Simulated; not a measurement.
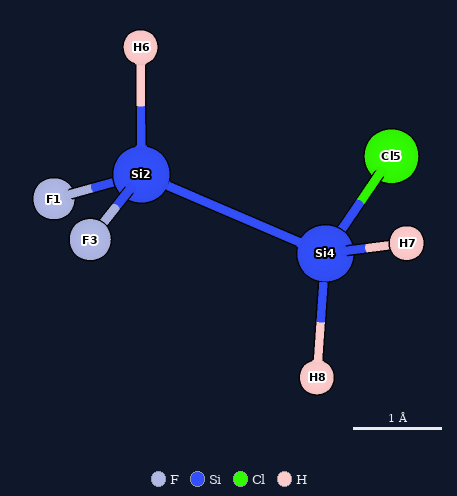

Figure 1. The starting structure (ball-and-stick view, seen at a tilt; atoms are numbered from 1 in the order of the input).

## Si2H3ClF2: molecular dynamics (part 1 of 2)

The run: molecular dynamics of Si2H3ClF2. Method and program: UKS revPBE-d3bj/6-31G*.

The geometry comes from this level: PBE0-D4/def2-TZVP. Figures and captions count atoms from 1; the log counts them from 0 in places.

## Input file
```yaml
crystal:
  periodic: [false, false, false]
  atoms:
    - {symbol: F, position_ang: [0.048946, -0.067832, 2.229211]}
    - {symbol: Si, position_ang: [0.810695, -0.182940, 0.837897]}
    - {symbol: F, position_ang: [1.454664, -1.637818, 0.769014]}
    - {symbol: Si, position_ang: [-0.737486, 0.056129, -0.909961]}
    - {symbol: Cl, position_ang: [-1.407939, 2.002405, -0.849027]}
    - {symbol: H, position_ang: [1.912479, 0.805184, 0.841230]}
    - {symbol: H, position_ang: [-0.093303, -0.176887, -2.226007]}
    - {symbol: H, position_ang: [-1.895855, -0.855240, -0.748159]}
basis:
  gaussian: {orbitals: "6-31G*"}
magnetization: {spin_polarized: true, initial_magnetization: 0}
hamiltonian: {xc: {name: revPBE}, dispersion: d3bj}
md: {timestep: 0.5 fs, n_steps: 30, ensemble: nve, temperature: 1500, initial_velocities: maxwell_boltzmann, seed: 669}
```

Hardware: 4 threads of Arm Neoverse V1, 23 GiB of memory available, shared host.

Run as:
```bash
dft run in.yaml --threads 4 --pin off --events-out ev --progress --plain --max-ram 10444MiB
```

## The program's output
```
Functional definition: revPBE
  name "revPBE"
  cite "Zhang & Yang, Phys. Rev. Lett. 80, 890 (1998) doi:10.1103/PhysRevLett.80.890"
  cite "Perdew, Burke & Ernzerhof, Phys. Rev. Lett. 77, 3865 (1996) doi:10.1103/PhysRevLett.77.3865"
  parameter kappa = 1.245
  parameter beta = 0.06672455060314922
  exchange = pbe_x(kappa = kappa, mu = beta*pi^2/3)
  correlation = pbe_c(beta = beta)
1023 factors; their error is unknown
mean field evaluation 1: about -33753.1522 eV, gradient 2.8e1 eV
mean field evaluation 2: about -33746.8423 eV, gradient 5.4e1 eV
mean field evaluation 4: about -33755.6607 eV, gradient 9.9e-1 eV
mean field evaluation 8: about -33755.5795 eV, gradient 1.2e-1 eV
mean field evaluation 16: about -33755.5796 eV, gradient 3.4e-5 eV
mean field -33755.57956701 eV, -1240.4946687341 hartree, gradient 3.4e-5 eV, S^2 0.000000; 0 other end points of the search recorded, 0 dependent functions left out
the calculation of the forces begins
reference -33755.57961676 eV, -1240.4946705623 hartree; 33, 33 occupied and 60, 60 virtual orbitals, 1023 factors
md step     0: t =     0.00 fs  T =  1500.0 K  F+E_penalty+E_count = -33756.02912206 eV  E_kin = 1.163340 eV  conserved = -33754.86578207 eV  (28 SCF iters)
these checks for a lower state are left out or cut short: starts, cluster_reference, orbital_swaps, neighbouring_geometries, increment
1023 factors; their error is unknown
mean field -33755.53657561 eV, -1240.4930888293 hartree, gradient 1.7e-5 eV, S^2 0.000000; 0 other end points of the search recorded, 0 dependent functions left out
the calculation of the forces begins
reference -33755.53662544 eV, -1240.4930906606 hartree; 33, 33 occupied and 60, 60 virtual orbitals, 1023 factors
md step     1: t =     0.50 fs  T =  1445.9 K  F+E_penalty+E_count = -33755.98730831 eV  E_kin = 1.121405 eV  conserved = -33754.86590366 eV  (30 SCF iters, 3 dispersion substeps)
[... from here on the SCF iterations and repeated set-up lines of each step are left out, up to the last step ...]
md step     2: t =     1.00 fs  T =  1331.2 K  F+E_penalty+E_count = -33755.89753994 eV  E_kin = 1.032401 eV  conserved = -33754.86513938 eV  (29 SCF iters, 3 dispersion substeps)
md step     3: t =     1.50 fs  T =  1174.6 K  F+E_penalty+E_count = -33755.77433583 eV  E_kin = 0.910939 eV  conserved = -33754.86339666 eV  (30 SCF iters, 3 dispersion substeps)
md step     4: t =     2.00 fs  T =  1012.5 K  F+E_penalty+E_count = -33755.64637913 eV  E_kin = 0.785250 eV  conserved = -33754.86112874 eV  (30 SCF iters, 3 dispersion substeps)
md step     5: t =     2.50 fs  T =   889.5 K  F+E_penalty+E_count = -33755.54915083 eV  E_kin = 0.689823 eV  conserved = -33754.85932750 eV  (30 SCF iters, 3 dispersion substeps)
md step     6: t =     3.00 fs  T =   839.7 K  F+E_penalty+E_count = -33755.51018275 eV  E_kin = 0.651231 eV  conserved = -33754.85895215 eV  (30 SCF iters, 3 dispersion substeps)
md step     7: t =     3.50 fs  T =   870.4 K  F+E_penalty+E_count = -33755.53522771 eV  E_kin = 0.675059 eV  conserved = -33754.86016880 eV  (30 SCF iters, 3 dispersion substeps)
md step     8: t =     4.00 fs  T =   958.8 K  F+E_penalty+E_count = -33755.60584576 eV  E_kin = 0.743631 eV  conserved = -33754.86221481 eV  (30 SCF iters, 3 dispersion substeps)
md step     9: t =     4.50 fs  T =  1065.3 K  F+E_penalty+E_count = -33755.69026928 eV  E_kin = 0.826221 eV  conserved = -33754.86404798 eV  (29 SCF iters, 3 dispersion substeps)
md step    10: t =     5.00 fs  T =  1152.3 K  F+E_penalty+E_count = -33755.75868818 eV  E_kin = 0.893642 eV  conserved = -33754.86504608 eV  (29 SCF iters, 3 dispersion substeps)
md step    11: t =     5.50 fs  T =  1196.4 K  F+E_penalty+E_count = -33755.79304188 eV  E_kin = 0.927878 eV  conserved = -33754.86516360 eV  (29 SCF iters, 3 dispersion substeps)
md step    12: t =     6.00 fs  T =  1191.2 K  F+E_penalty+E_count = -33755.78851550 eV  E_kin = 0.923832 eV  conserved = -33754.86468386 eV  (30 SCF iters, 3 dispersion substeps)
md step    13: t =     6.50 fs  T =  1142.3 K  F+E_penalty+E_count = -33755.74989108 eV  E_kin = 0.885955 eV  conserved = -33754.86393623 eV  (30 SCF iters, 3 dispersion substeps)
md step    14: t =     7.00 fs  T =  1062.0 K  F+E_penalty+E_count = -33755.68679446 eV  E_kin = 0.823633 eV  conserved = -33754.86316161 eV  (30 SCF iters, 3 dispersion substeps)
md step    15: t =     7.50 fs  T =   963.8 K  F+E_penalty+E_count = -33755.61001205 eV  E_kin = 0.747522 eV  conserved = -33754.86248963 eV  (30 SCF iters, 3 dispersion substeps)
md step    16: t =     8.00 fs  T =   860.5 K  F+E_penalty+E_count = -33755.52935085 eV  E_kin = 0.667385 eV  conserved = -33754.86196539 eV  (30 SCF iters, 3 dispersion substeps)
md step    17: t =     8.50 fs  T =   762.1 K  F+E_penalty+E_count = -33755.45266952 eV  E_kin = 0.591080 eV  conserved = -33754.86158953 eV  (30 SCF iters, 3 dispersion substeps)
md step    18: t =     9.00 fs  T =   676.0 K  F+E_penalty+E_count = -33755.38559474 eV  E_kin = 0.524257 eV  conserved = -33754.86133778 eV  (30 SCF iters, 3 dispersion substeps)
md step    19: t =     9.50 fs  T =   606.7 K  F+E_penalty+E_count = -33755.33172426 eV  E_kin = 0.470546 eV  conserved = -33754.86117779 eV  (30 SCF iters, 3 dispersion substeps)
md step    20: t =    10.00 fs  T =   557.1 K  F+E_penalty+E_count = -33755.29316315 eV  E_kin = 0.432083 eV  conserved = -33754.86107985 eV  (31 SCF iters, 3 dispersion substeps)
md step    21: t =    10.50 fs  T =   528.8 K  F+E_penalty+E_count = -33755.27110514 eV  E_kin = 0.410079 eV  conserved = -33754.86102637 eV  (32 SCF iters, 3 dispersion substeps)
md step    22: t =    11.00 fs  T =   522.4 K  F+E_penalty+E_count = -33755.26618277 eV  E_kin = 0.405171 eV  conserved = -33754.86101173 eV  (31 SCF iters, 3 dispersion substeps)
md step    23: t =    11.50 fs  T =   538.3 K  F+E_penalty+E_count = -33755.27855769 eV  E_kin = 0.417520 eV  conserved = -33754.86103760 eV  (32 SCF iters, 3 dispersion substeps)
md step    24: t =    12.00 fs  T =   576.0 K  F+E_penalty+E_count = -33755.30787074 eV  E_kin = 0.446755 eV  conserved = -33754.86111556 eV  (32 SCF iters, 3 dispersion substeps)
md step    25: t =    12.50 fs  T =   634.2 K  F+E_penalty+E_count = -33755.35310377 eV  E_kin = 0.491845 eV  conserved = -33754.86125915 eV  (31 SCF iters, 3 dispersion substeps)
md step    26: t =    13.00 fs  T =   710.3 K  F+E_penalty+E_count = -33755.41234915 eV  E_kin = 0.550863 eV  conserved = -33754.86148652 eV  (30 SCF iters, 3 dispersion substeps)
md step    27: t =    13.50 fs  T =   800.2 K  F+E_penalty+E_count = -33755.48242643 eV  E_kin = 0.620608 eV  conserved = -33754.86181890 eV  (30 SCF iters, 3 dispersion substeps)
md step    28: t =    14.00 fs  T =   897.6 K  F+E_penalty+E_count = -33755.55844083 eV  E_kin = 0.696170 eV  conserved = -33754.86227097 eV  (30 SCF iters, 3 dispersion substeps)
md step    29: t =    14.50 fs  T =   993.8 K  F+E_penalty+E_count = -33755.63355689 eV  E_kin = 0.770715 eV  conserved = -33754.86284226 eV  (30 SCF iters, 3 dispersion substeps)
these checks for a lower state are left out or cut short: starts, cluster_reference, orbital_swaps, neighbouring_geometries, increment
1023 factors; their error is unknown
mean field -33755.25002590 eV, -1240.4825583215 hartree, gradient 2.1e-5 eV, S^2 0.000000; 0 other end points of the search recorded, 0 dependent functions left out
the calculation of the forces begins
reference -33755.25007589 eV, -1240.4825601587 hartree; 33, 33 occupied and 60, 60 virtual orbitals, 1023 factors
1023 factors; their error is unknown
mean field evaluation 256: about -33755.2500 eV, gradient 2.0e-2 eV
mean field -33755.25002590 eV, -1240.4825583215 hartree, gradient 2.0e-5 eV, S^2 0.000000; 1 other end points of the search recorded, 0 dependent functions left out
the calculation of the forces begins
reference -33755.25007589 eV, -1240.4825601587 hartree; 33, 33 occupied and 60, 60 virtual orbitals, 1023 factors
md step    30: t =    15.00 fs  T =  1077.5 K  F+E_penalty+E_count = -33755.69918352 eV  E_kin = 0.835677 eV  conserved = -33754.86350694 eV  (30 SCF iters, 3 dispersion substeps)
```

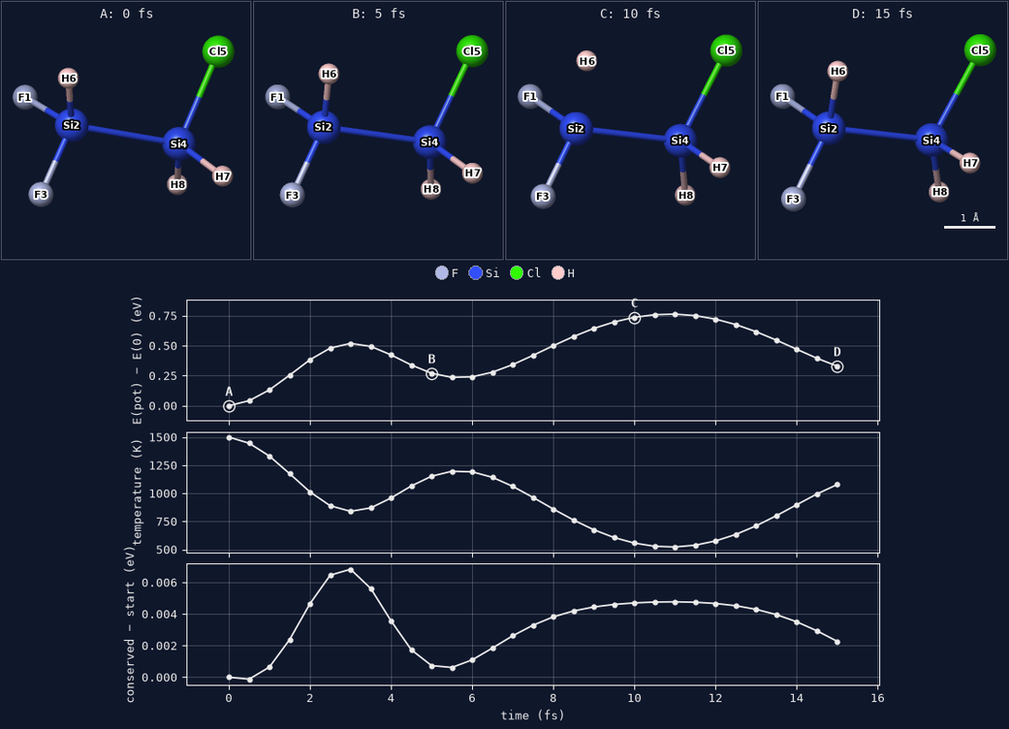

Figure 2. Frames of the molecular dynamics (ball-and-stick, seen at a tilt) above the curves, on which the letters mark them. The trajectory kept here has 31 frames over 15 fs. The temperature starts at 1500 K, ranges from 522 to 1500 K and averages 732 K over the second half. The potential energy ends 0.330 eV above its first value. The conserved quantity stays within 0.007 eV. After an unweighted best fit of the last frame on the first, the root-mean-square displacement is 0.18 Å.

```
Total energy: -33755.69923352 eV, -1240.4990663970 hartree
Atom 0 at     0.033381    -0.052595     2.225052 Å, force     0.623518    -0.189182    -0.407391 eV/Å
Atom 1 at     0.852328    -0.237103     0.799771 Å, force     0.172656     1.088035     1.666389 eV/Å
Atom 2 at     1.485460    -1.755053     0.813483 Å, force     0.010052     0.833421    -0.191619 eV/Å
Atom 3 at    -0.690414     0.101167    -0.815638 Å, force    -0.421630     0.256818    -1.244321 eV/Å
Atom 4 at    -1.495657     2.055133    -0.909685 Å, force     0.125701    -0.471466     0.325658 eV/Å
Atom 5 at     1.831463     1.012454     0.666198 Å, force    -0.310393    -1.412314     0.208668 eV/Å
Atom 6 at     0.149640     0.028753    -2.031645 Å, force     0.152950    -0.071471    -0.484171 eV/Å
Atom 7 at    -1.731426    -0.945881    -0.959722 Å, force    -0.352853    -0.033842     0.126787 eV/Å
Dipole moment:     0.173810    -0.165552    -0.154763 e Å
```

## Trajectory as extended XYZ (Å, eV, eV/Å), 31 frames, from step=0 to step=30
```
8
Properties=species:S:1:pos:R:3:forces:R:3 step=0 time_fs=0.0 energy=-33756.02912 temperature=1500.0
F     0.0489   -0.0678    2.2292   -0.6743   0.1448   1.1170
Si    0.8107   -0.1829    0.8379   -0.0280   0.6822  -0.8412
F     1.4547   -1.6378    0.7690    0.5251  -1.1861  -0.1293
Si   -0.7375    0.0561   -0.9100    0.3193  -0.2704   0.2040
Cl   -1.4079    2.0024   -0.8490   -0.2427   0.6027  -0.0206
H     1.9125    0.8052    0.8412    0.2181   0.2762  -0.0797
H    -0.0933   -0.1769   -2.2260    0.1027  -0.0654  -0.2622
H    -1.8959   -0.8552   -0.7482   -0.2204  -0.1840   0.0120
8
Properties=species:S:1:pos:R:3:forces:R:3 step=1 time_fs=0.5 energy=-33755.98731 temperature=1445.9
F     0.0484   -0.0671    2.2286   -0.6134   0.1149   1.0272
Si    0.8149   -0.1866    0.8361   -0.9471   0.2840  -0.7000
F     1.4537   -1.6385    0.7708    0.6318  -1.3303  -0.1385
Si   -0.7366    0.0582   -0.9057    0.5941  -0.1861   0.0041
Cl   -1.4107    2.0039   -0.8512   -0.2433   0.5815  -0.0089
H     1.8630    0.7918    0.8367    0.9748   0.8844  -0.0844
H    -0.0783   -0.1720   -2.2254    0.0271  -0.0345  -0.1354
H    -1.8779   -0.8567   -0.7582   -0.4240  -0.3140   0.0359
8
Properties=species:S:1:pos:R:3:forces:R:3 step=2 time_fs=1.0 energy=-33755.89754 temperature=1331.2
F     0.0479   -0.0664    2.2281   -0.5487   0.0833   0.9341
Si    0.8191   -0.1901    0.8342   -1.9270  -0.2204  -0.5513
F     1.4528   -1.6394    0.7725    0.7379  -1.4655  -0.1465
Si   -0.7357    0.0602   -0.9015    0.8517  -0.1064  -0.1917
Cl   -1.4135    2.0055   -0.8533   -0.2427   0.5572   0.0028
H     1.8159    0.7806    0.8319    1.7909   1.5928  -0.0923
H    -0.0632   -0.1671   -2.2251   -0.0496  -0.0044  -0.0091
H    -1.8610   -0.8589   -0.7682   -0.6124  -0.4364   0.0540
8
Properties=species:S:1:pos:R:3:forces:R:3 step=3 time_fs=1.5 energy=-33755.77434 temperature=1174.6
F     0.0472   -0.0656    2.2277   -0.4808   0.0501   0.8393
Si    0.8230   -0.1938    0.8323   -2.8808  -0.7627  -0.3966
F     1.4519   -1.6405    0.7743    0.8421  -1.5912  -0.1531
Si   -0.7347    0.0622   -0.8973    1.0760  -0.0400  -0.3769
Cl   -1.4163    2.0071   -0.8554   -0.2406   0.5297   0.0146
H     1.7731    0.7732    0.8269    2.5814   2.3314  -0.1040
H    -0.0482   -0.1623   -2.2248   -0.1243   0.0237   0.1111
H    -1.8455   -0.8621   -0.7780   -0.7729  -0.5410   0.0657
8
Properties=species:S:1:pos:R:3:forces:R:3 step=4 time_fs=2.0 energy=-33755.64638 temperature=1012.5
F     0.0465   -0.0648    2.2275   -0.4105   0.0160   0.7440
Si    0.8268   -0.1974    0.8303   -3.6897  -1.2270  -0.2384
F     1.4512   -1.6418    0.7760    0.9431  -1.7071  -0.1583
Si   -0.7336    0.0642   -0.8931    1.2526   0.0040  -0.5466
Cl   -1.4191    2.0088   -0.8575   -0.2368   0.4988   0.0265
H     1.7365    0.7714    0.8217    3.2294   2.9834  -0.1188
H    -0.0335   -0.1574   -2.2243   -0.1941   0.0492   0.2207
H    -1.8319   -0.8666   -0.7877   -0.8939  -0.6172   0.0709
8
Properties=species:S:1:pos:R:3:forces:R:3 step=5 time_fs=2.5 energy=-33755.54915 temperature=889.5
F     0.0458   -0.0641    2.2273   -0.3386  -0.0187   0.6494
Si    0.8302   -0.2012    0.8283   -4.2343  -1.4732  -0.0808
F     1.4506   -1.6433    0.7776    1.0392  -1.8137  -0.1619
Si   -0.7324    0.0662   -0.8889    1.3707   0.0180  -0.6980
Cl   -1.4220    2.0105   -0.8597   -0.2312   0.4646   0.0387
H     1.7076    0.7767    0.8162    3.6175   3.4080  -0.1342
H    -0.0193   -0.1524   -2.2232   -0.2569   0.0714   0.3165
H    -1.8205   -0.8727   -0.7972   -0.9664  -0.6564   0.0702
8
Properties=species:S:1:pos:R:3:forces:R:3 step=6 time_fs=3.0 energy=-33755.51018 temperature=839.7
F     0.0450   -0.0633    2.2272   -0.2657  -0.0530   0.5563
Si    0.8332   -0.2051    0.8263   -4.4414  -1.3882   0.0707
F     1.4502   -1.6450    0.7793    1.1289  -1.9112  -0.1639
Si   -0.7311    0.0682   -0.8849    1.4242  -0.0031  -0.8300
Cl   -1.4248    2.0122   -0.8618   -0.2237   0.4273   0.0511
H     1.6873    0.7901    0.8104    3.6742   3.4908  -0.1458
H    -0.0057   -0.1472   -2.2214   -0.3111   0.0899   0.3964
H    -1.8113   -0.8802   -0.8065   -0.9855  -0.6525   0.0652
8
Properties=species:S:1:pos:R:3:forces:R:3 step=7 time_fs=3.5 energy=-33755.53523 temperature=870.4
F     0.0441   -0.0626    2.2272   -0.1923  -0.0864   0.4648
Si    0.8359   -0.2091    0.8244   -4.3175  -0.9391   0.2108
F     1.4499   -1.6470    0.7810    1.2105  -1.9992  -0.1644
Si   -0.7296    0.0702   -0.8809    1.4126  -0.0600  -0.9429
Cl   -1.4277    2.0139   -0.8639   -0.2143   0.3871   0.0638
H     1.6758    0.8119    0.8042    3.4077   3.1971  -0.1491
H     0.0071   -0.1419   -2.2186   -0.3555   0.1046   0.4590
H    -1.8045   -0.8894   -0.8157   -0.9512  -0.6040   0.0580
```

Timing: the run behind this (8 atoms in its input) took 48 s of wall time on 4 threads of Arm Neoverse V1. The machine was shared, and the program was a development build.
